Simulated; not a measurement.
# BGaH6OSSi: single points with varied inputs

How do the results and run time of BGaH6OSSi respond when the settings are drawn wide?

The runs use an electronic-structure code, Gaussian basis; the settings change from run to run.

### Step 1. The molecule

An earlier PBE0-D4 in a triple-zeta def2 set relaxation fixed the geometry.

11 atoms, charge 0, spin multiplicity 1.

Atoms are counted from 1 here; the program's logs count them from 0.

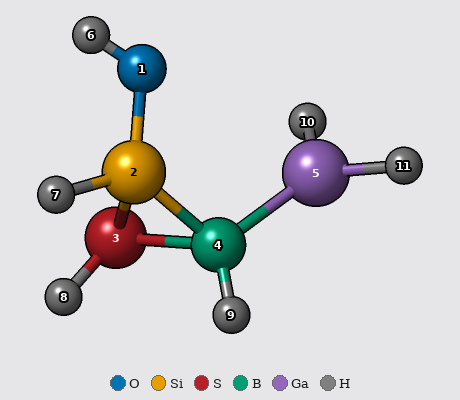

The geometry (oxygen blue, silicon amber, sulfur red, boron teal, gallium purple, hydrogen grey); atoms are numbered from 1 in the order of the file.

### Step 2. wB97M-V/def2-TZVPD

This run has the search for lower states set to full.

Contents of in.yaml:

```yaml
crystal:
  periodic: [false, false, false]
  atoms:
    - {symbol: O, position_ang: [-1.188130, -0.215046, 1.712333]}
    - {symbol: Si, position_ang: [0.261904, -0.592131, 1.050193]}
    - {symbol: S, position_ang: [0.092593, -1.523330, -1.016287]}
    - {symbol: B, position_ang: [0.870634, 0.293667, -0.538268]}
    - {symbol: Ga, position_ang: [-0.479815, 1.761917, -1.105222]}
    - {symbol: H, position_ang: [-1.635861, -0.873342, 2.247129]}
    - {symbol: H, position_ang: [0.932552, -1.636776, 1.870368]}
    - {symbol: H, position_ang: [1.139348, -2.345924, -0.798762]}
    - {symbol: H, position_ang: [2.031744, 0.395742, -0.799491]}
    - {symbol: H, position_ang: [-1.874828, 1.453011, -1.781081]}
    - {symbol: H, position_ang: [-0.150141, 3.282232, -0.840932]}
basis:
  gaussian: {orbitals: def2-TZVPD}
hamiltonian: {xc: {name: wB97M-V}}
scf: {lower_state_search: full}
```

On the command line:

```console
$ dft run in.yaml --threads 4 --pin off --events-out ev --progress --plain --max-ram 10444MiB
```

The program printed:

```text
Functional definition: wB97M-V
  name "wB97M-V"
  cite "Mardirossian & Head-Gordon, J. Chem. Phys. 144, 214110 (2016) doi:10.1063/1.4952647"
  cite "Becke, J. Chem. Phys. 107, 8554 (1997) doi:10.1063/1.475007"
  cite "Vydrov & Van Voorhis, J. Chem. Phys. 133, 244103 (2010) doi:10.1063/1.3521275"
  # Of w^i u^j: cxij and so on, Table III.
  parameter omega = 0.3/bohr
  parameter cx = 0.15
  parameter cx01 = 1.007
  parameter cx10 = 0.259
  parameter css00 = 0.443
  parameter css04 = -1.437
  parameter css10 = -4.535
  parameter css20 = -3.390
  parameter css43 = 4.278
  parameter cos00 = 1.000
  parameter cos10 = 1.358
  parameter cos20 = 2.924
  parameter cos21 = -8.812
  parameter cos60 = -1.390
  parameter cos61 = 9.142
  parameter b = 6.0
  parameter c = 0.01
  gx(w, u) = 1 - cx + cx01*u + cx10*w
  gss(w, u) = css00 + css04*u^4 + css10*w + css20*w^2 + css43*w^4*u^3
  gos(w, u) = cos00 + cos10*w + (cos20 + cos21*u)*w^2 + (cos60 + cos61*u)*w^6
  exchange = spin_sum(e_x_unif_sr(omega)*gx(b97_w, b97_u_x)) + cx*exact_x_sr(omega) + exact_x_lr(omega)
  correlation = spin_sum(e_c_pw_mod_same_spin*gss(b97_w, b97_u_same))
      + integral(e_c_pw_mod_opposite_spin*gos(b97_w_opposite, b97_u_opposite)) + vv10(b, c)
1642 factors; their error is unknown
549 factors; integrals over basis functions are off by at most 1.8e-5 eV
mean field evaluation 1: about -73904.2934 eV, gradient 5.4e1 eV
mean field evaluation 2: about -73903.8481 eV, gradient 6.0e1 eV
mean field evaluation 4: about -73909.3943 eV, gradient 2.4e0 eV
mean field evaluation 8: about -73909.4182 eV, gradient 7.2e-2 eV
mean field evaluation 16: about -73909.5260 eV, gradient 1.1e-4 eV
mean field -73909.52602132 eV, -2716.1249836073 hartree, gradient 3.9e-5 eV, S^2 0.000000; 0 other end points of the search recorded, 0 dependent functions left out
reference -73909.52611730 eV, -2716.1249871348 hartree; 40, 40 occupied and 234, 234 virtual orbitals, 1642 factors
Total energy: -73909.52611730 eV, -2716.1249871348 hartree
```

Wall time 9 s (4 threads of Intel Xeon 6975P-C, shared host); peak memory 1.1 GiB.

### Step 3. SPW92/def2-TZVPP

This run has coordinates scaled by 0.92, the search for lower states set to full.

Contents of in.yaml:

```yaml
crystal:
  periodic: [false, false, false]
  atoms:
    - {symbol: O, position_ang: [-1.093080, -0.197843, 1.575346]}
    - {symbol: Si, position_ang: [0.240951, -0.544761, 0.966177]}
    - {symbol: S, position_ang: [0.085186, -1.401464, -0.934984]}
    - {symbol: B, position_ang: [0.800984, 0.270173, -0.495207]}
    - {symbol: Ga, position_ang: [-0.441430, 1.620964, -1.016804]}
    - {symbol: H, position_ang: [-1.504992, -0.803475, 2.067358]}
    - {symbol: H, position_ang: [0.857948, -1.505834, 1.720738]}
    - {symbol: H, position_ang: [1.048200, -2.158250, -0.734861]}
    - {symbol: H, position_ang: [1.869204, 0.364083, -0.735532]}
    - {symbol: H, position_ang: [-1.724841, 1.336770, -1.638595]}
    - {symbol: H, position_ang: [-0.138130, 3.019654, -0.773657]}
basis:
  gaussian: {orbitals: def2-TZVPP}
hamiltonian: {xc: {name: SPW92}}
scf: {lower_state_search: full}
output: {forces: true}
```

Same command.

The program printed:

```text
Functional definition: SPW92
  name "SPW92"
  cite "Dirac, Proc. Camb. Phil. Soc. 26, 376 (1930) doi:10.1017/S0305004100016108"
  cite "Slater, Phys. Rev. 81, 385 (1951) doi:10.1103/PhysRev.81.385"
  cite "Perdew & Wang, Phys. Rev. B 45, 13244 (1992) doi:10.1103/PhysRevB.45.13244"
  exchange = slater_x
  correlation = pw_c
1614 factors; their error is unknown
mean field evaluation 1: about -73721.2667 eV, gradient 9.5e1 eV
mean field evaluation 2: about -73669.1728 eV, gradient 1.7e2 eV
mean field evaluation 4: about -73737.9452 eV, gradient 1.7e1 eV
mean field evaluation 8: about -73738.6113 eV, gradient 1.2e-1 eV
mean field evaluation 16: about -73738.5803 eV, gradient 2.5e-3 eV
mean field -73738.58029582 eV, -2709.8428440664 hartree, gradient 5.8e-5 eV, S^2 0.000000; 0 other end points of the search recorded, 0 dependent functions left out
the calculation of the forces begins
reference -73738.58034238 eV, -2709.8428457776 hartree; 40, 40 occupied and 238, 238 virtual orbitals, 1614 factors
Total energy: -73738.58034238 eV, -2709.8428457776 hartree
Atom 0 at    -1.093080    -0.197843     1.575346 Å, force    -2.412346     4.987955    -0.601950 eV/Å
Atom 1 at     0.240951    -0.544761     0.966177 Å, force     3.005472     0.269630    -0.061234 eV/Å
Atom 2 at     0.085186    -1.401464    -0.934984 Å, force    -3.519459     0.475905    -2.680718 eV/Å
Atom 3 at     0.800984     0.270173    -0.495207 Å, force    -0.137608     0.654052    -1.124727 eV/Å
Atom 4 at    -0.441430     1.620964    -1.016804 Å, force     0.251585    -0.065227     0.064047 eV/Å
Atom 5 at    -1.504992    -0.803475     2.067358 Å, force    -3.133176    -3.783263     3.410020 eV/Å
Atom 6 at     0.857948    -1.505834     1.720738 Å, force     1.438279    -1.972526     1.586743 eV/Å
Atom 7 at     1.048200    -2.158250    -0.734861 Å, force     3.037636    -2.590686     0.590140 eV/Å
Atom 8 at     1.869204     0.364083    -0.735532 Å, force     2.879163     0.458089    -0.659763 eV/Å
Atom 9 at    -1.724841     1.336770    -1.638595 Å, force    -1.827680    -0.425131    -0.852623 eV/Å
Atom 10 at    -0.138130     3.019654    -0.773657 Å, force     0.418133     1.991203     0.330066 eV/Å
Dipole moment:     0.031596    -0.699015     0.418649 e Å
```

Wall time 1.6 s (4 threads of Intel Xeon 6975P-C, shared host); peak memory 0.47 GiB.

Largest force 5.980 eV/Å, dipole 3.92 D.

### Step 4. RPBE/6-31G

Options: charge +1, multiplicity 2, high accuracy.

Contents of in.yaml:

```yaml
crystal:
  periodic: [false, false, false]
  atoms:
    - {symbol: O, position_ang: [-1.188130, -0.215046, 1.712333]}
    - {symbol: Si, position_ang: [0.261904, -0.592131, 1.050193]}
    - {symbol: S, position_ang: [0.092593, -1.523330, -1.016287]}
    - {symbol: B, position_ang: [0.870634, 0.293667, -0.538268]}
    - {symbol: Ga, position_ang: [-0.479815, 1.761917, -1.105222]}
    - {symbol: H, position_ang: [-1.635861, -0.873342, 2.247129]}
    - {symbol: H, position_ang: [0.932552, -1.636776, 1.870368]}
    - {symbol: H, position_ang: [1.139348, -2.345924, -0.798762]}
    - {symbol: H, position_ang: [2.031744, 0.395742, -0.799491]}
    - {symbol: H, position_ang: [-1.874828, 1.453011, -1.781081]}
    - {symbol: H, position_ang: [-0.150141, 3.282232, -0.840932]}
basis:
  gaussian: {orbitals: 6-31G}
total_charge: 1
magnetization: {spin_polarized: true, initial_magnetization: 1}
hamiltonian: {xc: {name: RPBE}}
accuracy: high
```

The command is unchanged.

The program printed:

```text
Functional definition: RPBE
  name "RPBE"
  cite "Hammer, Hansen & Nørskov, Phys. Rev. B 59, 7413 (1999) doi:10.1103/PhysRevB.59.7413"
  cite "Perdew, Burke & Ernzerhof, Phys. Rev. Lett. 77, 3865 (1996) doi:10.1103/PhysRevLett.77.3865"
  parameter kappa = 0.804
  parameter beta = 0.06672455060314922
  exchange = rpbe_x(kappa = kappa, mu = beta*pi^2/3)
  correlation = pbe_c(beta = beta)
1927 factors; integrals over basis functions are off by at most 6.7e-9 eV
mean field evaluation 1: about -73869.4946 eV, gradient 6.1e1 eV
mean field evaluation 2: about -73685.6527 eV, gradient 1.4e2 eV
mean field evaluation 4: about -73882.5585 eV, gradient 2.0e1 eV
mean field evaluation 8: about -73886.8902 eV, gradient 2.4e0 eV
mean field evaluation 16: about -73886.9184 eV, gradient 5.4e-3 eV
mean field evaluation 32: about -73886.9184 eV, gradient 4.9e-8 eV
mean field -73886.91841178 eV, -2715.2941692808 hartree, gradient 4.9e-8 eV, S^2 0.751793; 5 other end points of the search recorded, 0 dependent functions left out
reference -73886.91841720 eV, -2715.2941694799 hartree; 40, 39 occupied and 45, 46 virtual orbitals, 1927 factors
Total energy: -73886.91841720 eV, -2715.2941694799 hartree
```

It took 3.2 s on 4 threads of Intel Xeon 6975P-C, shared host; peak memory 0.35 GiB.

⟨S²⟩ 0.752.

### Step 5. SPW92/cc-pVTZ

Options: atoms shaken by 0.03 Å, a point charge of 1.00 e beside it, high accuracy.

Contents of in.yaml:

```yaml
crystal:
  periodic: [false, false, false]
  atoms:
    - {symbol: O, position_ang: [-1.187697, -0.190205, 1.723180]}
    - {symbol: Si, position_ang: [0.289730, -0.579819, 1.032054]}
    - {symbol: S, position_ang: [0.072433, -1.517702, -1.025882]}
    - {symbol: B, position_ang: [0.874192, 0.290004, -0.516265]}
    - {symbol: Ga, position_ang: [-0.479374, 1.820984, -1.129954]}
    - {symbol: H, position_ang: [-1.622657, -0.874356, 2.267344]}
    - {symbol: H, position_ang: [0.935603, -1.633700, 1.866376]}
    - {symbol: H, position_ang: [1.166522, -2.318728, -0.795735]}
    - {symbol: H, position_ang: [1.996240, 0.409207, -0.860605]}
    - {symbol: H, position_ang: [-1.869094, 1.447578, -1.796284]}
    - {symbol: H, position_ang: [-0.167099, 3.281864, -0.798626]}
basis:
  gaussian: {orbitals: cc-pVTZ, point_charges: [{charge: 1.00, position_ang: [4.507, -0.523, 0.981]}]}
hamiltonian: {xc: {name: SPW92}}
accuracy: high
```

Same command.

The program printed:

```text
Functional definition: SPW92
  name "SPW92"
  cite "Dirac, Proc. Camb. Phil. Soc. 26, 376 (1930) doi:10.1017/S0305004100016108"
  cite "Slater, Phys. Rev. 81, 385 (1951) doi:10.1103/PhysRev.81.385"
  cite "Perdew & Wang, Phys. Rev. B 45, 13244 (1992) doi:10.1103/PhysRevB.45.13244"
  exchange = slater_x
  correlation = pw_c
4458 factors; integrals over basis functions are off by at most 4.8e-9 eV
mean field evaluation 1: about -73727.3532 eV, gradient 8.2e1 eV
mean field evaluation 2: about -73672.3234 eV, gradient 1.7e2 eV
mean field evaluation 4: about -73740.5368 eV, gradient 1.9e1 eV
mean field evaluation 8: about -73741.4836 eV, gradient 4.8e-1 eV
mean field evaluation 16: about -73741.4743 eV, gradient 6.9e-4 eV
mean field -73741.47425474 eV, -2709.9491950950 hartree, gradient 1.1e-8 eV, S^2 0.000000; 0 other end points of the search recorded, 0 dependent functions left out
reference -73741.47425922 eV, -2709.9491952597 hartree; 40, 40 occupied and 215, 215 virtual orbitals, 4458 factors
Total energy: -73741.47425922 eV, -2709.9491952597 hartree
```

Run time: 7 s. Hardware: 4 threads of Intel Xeon 6975P-C, shared host; peak memory 1.8 GiB.

### Step 6. B3LYP/aug-cc-pVDZ

This run has multiplicity 3, restricted open-shell orbitals, a point charge of -1.00 e beside it, relativity set to none.

Contents of in.yaml:

```yaml
crystal:
  periodic: [false, false, false]
  atoms:
    - {symbol: O, position_ang: [-1.188130, -0.215046, 1.712333]}
    - {symbol: Si, position_ang: [0.261904, -0.592131, 1.050193]}
    - {symbol: S, position_ang: [0.092593, -1.523330, -1.016287]}
    - {symbol: B, position_ang: [0.870634, 0.293667, -0.538268]}
    - {symbol: Ga, position_ang: [-0.479815, 1.761917, -1.105222]}
    - {symbol: H, position_ang: [-1.635861, -0.873342, 2.247129]}
    - {symbol: H, position_ang: [0.932552, -1.636776, 1.870368]}
    - {symbol: H, position_ang: [1.139348, -2.345924, -0.798762]}
    - {symbol: H, position_ang: [2.031744, 0.395742, -0.799491]}
    - {symbol: H, position_ang: [-1.874828, 1.453011, -1.781081]}
    - {symbol: H, position_ang: [-0.150141, 3.282232, -0.840932]}
basis:
  gaussian: {orbitals: aug-cc-pVDZ, point_charges: [{charge: -1.00, position_ang: [6.897, -0.284, -0.565]}]}
magnetization: {spin_polarized: false, initial_magnetization: 2}
hamiltonian: {xc: {name: B3LYP}, pseudopotentials: {relativity: none}}
```

The command is unchanged.

The program printed:

```text
Functional definition: B3LYP
  name "B3LYP"
  cite "Stephens, Devlin, Chabalowski & Frisch, J. Phys. Chem. 98, 11623 (1994) doi:10.1021/j100096a001"
  cite "Becke, Phys. Rev. A 38, 3098 (1988) doi:10.1103/PhysRevA.38.3098"
  cite "Lee, Yang & Parr, Phys. Rev. B 37, 785 (1988) doi:10.1103/PhysRevB.37.785"
  cite "Vosko, Wilk & Nusair, Can. J. Phys. 58, 1200 (1980) doi:10.1139/p80-159"
  parameter a0 = 0.2
  parameter ax = 0.72
  parameter ac = 0.81
  exchange = (1 - a0 - ax)*slater_x + ax*b88_x + a0*exact_x
  correlation = (1 - ac)*vwn_rpa_c + ac*lyp_c
1945 factors; their error is unknown
mean field evaluation 1: about -73900.0993 eV, gradient 6.5e1 eV
mean field evaluation 2: about -73861.8306 eV, gradient 1.3e2 eV
mean field evaluation 4: about -73910.3905 eV, gradient 9.9e0 eV
mean field evaluation 8: about -73910.7988 eV, gradient 1.3e-1 eV
mean field evaluation 16: about -73911.1052 eV, gradient 1.1e-3 eV
mean field evaluation 32: about -73911.0881 eV, gradient 1.5e0 eV
mean field evaluation 64: about -73909.1677 eV, gradient 6.9e0 eV
mean field -73911.10524278 eV, -2716.1830189257 hartree, gradient 3.4e-5 eV, S^2 2.000000; 10 other end points of the search recorded, 0 dependent functions left out
reference -73911.10565015 eV, -2716.1830338961 hartree; 41, 39 occupied and 149, 151 virtual orbitals, 1945 factors
Total energy: -73911.10565015 eV, -2716.1830338961 hartree
```

Wall time 11 s (4 threads of Intel Xeon 6975P-C, shared host); peak memory 0.83 GiB.

### Step 7. r2SCAN/cc-pVTZ

Options: atoms shaken by 0.03 Å, density fitting with def2-universal-jkfit, D3(BJ) with three-body dispersion.

Contents of in.yaml:

```yaml
crystal:
  periodic: [false, false, false]
  atoms:
    - {symbol: O, position_ang: [-1.262815, -0.271864, 1.752848]}
    - {symbol: Si, position_ang: [0.292537, -0.560629, 1.058722]}
    - {symbol: S, position_ang: [0.111145, -1.563989, -0.969281]}
    - {symbol: B, position_ang: [0.859299, 0.280372, -0.568565]}
    - {symbol: Ga, position_ang: [-0.483336, 1.752998, -1.099504]}
    - {symbol: H, position_ang: [-1.634894, -0.841596, 2.271314]}
    - {symbol: H, position_ang: [0.945094, -1.613119, 1.847894]}
    - {symbol: H, position_ang: [1.162705, -2.370158, -0.909832]}
    - {symbol: H, position_ang: [2.041953, 0.388565, -0.842431]}
    - {symbol: H, position_ang: [-1.865089, 1.439518, -1.747705]}
    - {symbol: H, position_ang: [-0.144007, 3.316217, -0.860971]}
basis:
  gaussian: {orbitals: cc-pVTZ, fitting: {mean_field: def2-universal-jkfit}}
hamiltonian: {xc: {name: r2SCAN}, dispersion: d3bjatm}
output: {forces: true}
```

The command is unchanged.

The program printed:

```text
Functional definition: r2SCAN
  name "r2SCAN"
  cite "Furness, Kaplan, Ning, Perdew & Sun, J. Phys. Chem. Lett. 11, 8208 (2020) doi:10.1021/acs.jpclett.0c02405"
  cite "Furness, Kaplan, Ning, Perdew & Sun, J. Phys. Chem. Lett. 11, 9248 (2020) doi:10.1021/acs.jpclett.0c03077"
  parent r2scan
  parameter k0 = 0.174
  parameter k1 = 0.065
  parameter a1 = 4.9479
  exchange = r2scan_x(k0 = k0, k1 = k1, a1 = a1)
  correlation = r2scan_c
782 factors; integrals over basis functions are off by at most 1.2e0 eV
mean field evaluation 1: about -73902.1901 eV, gradient 7.1e1 eV
mean field evaluation 2: about -73873.9355 eV, gradient 1.3e2 eV
mean field evaluation 4: about -73911.6865 eV, gradient 1.2e1 eV
mean field evaluation 8: about -73912.0721 eV, gradient 2.7e-1 eV
mean field evaluation 16: about -73912.0722 eV, gradient 4.3e-5 eV
mean field -73912.07221337 eV, -2716.2185544393 hartree, gradient 4.4e-5 eV, S^2 0.000000; 0 other end points of the search recorded, 0 dependent functions left out
the calculation of the forces begins
reference -73912.07222887 eV, -2716.2185550090 hartree; 40, 40 occupied and 215, 215 virtual orbitals, 782 factors
Total energy: -73912.15583461 eV, -2716.2216274635 hartree
Atom 0 at    -1.262815    -0.271864     1.752848 Å, force     5.193590     5.357698    -5.784240 eV/Å
Atom 1 at     0.292537    -0.560629     1.058722 Å, force    -1.928875     0.026363     1.063425 eV/Å
Atom 2 at     0.111145    -1.563989    -0.969281 Å, force    -0.824078     0.374553    -0.468622 eV/Å
Atom 3 at     0.859299     0.280372    -0.568565 Å, force     0.605138     0.281152    -0.221454 eV/Å
Atom 4 at    -0.483336     1.752998    -1.099504 Å, force     0.191490     0.552235    -0.003148 eV/Å
Atom 5 at    -1.634894    -0.841596     2.271314 Å, force    -3.252780    -5.424919     4.764086 eV/Å
Atom 6 at     0.945094    -1.613119     1.847894 Å, force     0.238922    -0.187296     0.295827 eV/Å
Atom 7 at     1.162705    -2.370158    -0.909832 Å, force     0.610034    -0.314003     0.231788 eV/Å
Atom 8 at     2.041953     0.388565    -0.842431 Å, force    -0.554554    -0.055113     0.213198 eV/Å
Atom 9 at    -1.865089     1.439518    -1.747705 Å, force    -0.181035    -0.004985    -0.051366 eV/Å
Atom 10 at    -0.144007     3.316217    -0.860971 Å, force    -0.097853    -0.605685    -0.039494 eV/Å
Dipole moment:     0.189218    -0.671608     0.355291 e Å
```

Wall time 2.7 s (4 threads of Intel Xeon 6975P-C, shared host); peak memory 0.45 GiB.

Largest force 9.441 eV/Å, dipole 3.76 D.

### Step 8. MP2/pcseg-2

This run has relativity set to none.

Contents of in.yaml:

```yaml
crystal:
  periodic: [false, false, false]
  atoms:
    - {symbol: O, position_ang: [-1.188130, -0.215046, 1.712333]}
    - {symbol: Si, position_ang: [0.261904, -0.592131, 1.050193]}
    - {symbol: S, position_ang: [0.092593, -1.523330, -1.016287]}
    - {symbol: B, position_ang: [0.870634, 0.293667, -0.538268]}
    - {symbol: Ga, position_ang: [-0.479815, 1.761917, -1.105222]}
    - {symbol: H, position_ang: [-1.635861, -0.873342, 2.247129]}
    - {symbol: H, position_ang: [0.932552, -1.636776, 1.870368]}
    - {symbol: H, position_ang: [1.139348, -2.345924, -0.798762]}
    - {symbol: H, position_ang: [2.031744, 0.395742, -0.799491]}
    - {symbol: H, position_ang: [-1.874828, 1.453011, -1.781081]}
    - {symbol: H, position_ang: [-0.150141, 3.282232, -0.840932]}
basis:
  gaussian: {orbitals: pcseg-2}
hamiltonian: {xc: {name: HF}, pseudopotentials: {relativity: none}}
correlation: {method: mp2}
output: {forces: true}
```

Same command.

The program printed:

```text
Functional definition: HF
  name "HF"
  cite "Fock, Z. Phys. 61, 126 (1930) doi:10.1007/BF01340294"
  parent pbe
  exchange = exact_x
  correlation = 0
1555 factors; integrals over basis functions are off by at most 1.1e-3 eV
mean field evaluation 1: about -73815.7854 eV, gradient 4.0e1 eV
mean field evaluation 2: about -73816.0652 eV, gradient 4.0e1 eV
mean field evaluation 4: about -73819.9293 eV, gradient 4.1e0 eV
mean field evaluation 8: about -73820.0074 eV, gradient 3.0e-1 eV
mean field -73820.00799313 eV, -2712.8352567491 hartree, gradient 3.7e-6 eV, S^2 0.000000; 0 other end points of the search recorded, 0 dependent functions left out
21 core orbitals not correlated: weight in the atoms' cores, before any rotation towards them, 1.000 or more for the frozen orbitals, at most 0.000 for the correlated occupied ones
reference -73820.00799313 eV, -2712.8352567491 hartree; 19, 19 occupied and 215, 215 virtual orbitals, 1555 factors
second order -21.80492621 eV of doubles, -0.00000000 eV of singles
the calculation of the forces begins
mean field evaluation 16: about -73819.6667 eV, gradient 1.4e0 eV
Total energy: -73841.81291935 eV, -2713.6365730075 hartree
Atom 0 at    -1.188130    -0.215046     1.712333 Å, force    -0.143689     0.028777     0.050508 eV/Å
Atom 1 at     0.261904    -0.592131     1.050193 Å, force     0.266784    -0.205204    -0.013074 eV/Å
Atom 2 at     0.092593    -1.523330    -1.016287 Å, force     0.147935    -0.076903     0.020801 eV/Å
Atom 3 at     0.870634     0.293667    -0.538268 Å, force     0.072815    -0.041304    -0.005685 eV/Å
Atom 4 at    -0.479815     1.761917    -1.105222 Å, force    -0.031364     0.040570    -0.004544 eV/Å
Atom 5 at    -1.635861    -0.873342     2.247129 Å, force     0.019419     0.016984    -0.021515 eV/Å
Atom 6 at     0.932552    -1.636776     1.870368 Å, force    -0.085989     0.170902    -0.132741 eV/Å
Atom 7 at     1.139348    -2.345924    -0.798762 Å, force    -0.185750     0.238986     0.014451 eV/Å
Atom 8 at     2.031744     0.395742    -0.799491 Å, force    -0.177470    -0.017140     0.045020 eV/Å
Atom 9 at    -1.874828     1.453011    -1.781081 Å, force     0.160108     0.027122     0.084014 eV/Å
Atom 10 at    -0.150141     3.282232    -0.840932 Å, force    -0.042799    -0.182789    -0.037234 eV/Å
Dipole moment:     0.105948    -0.729823     0.451485 e Å
```

Run time: 7 s. Hardware: 4 threads of Intel Xeon 6975P-C, shared host; peak memory 0.82 GiB.

Largest force 0.337 eV/Å, dipole 4.15 D.

(Part 1 of 2 ends here.)
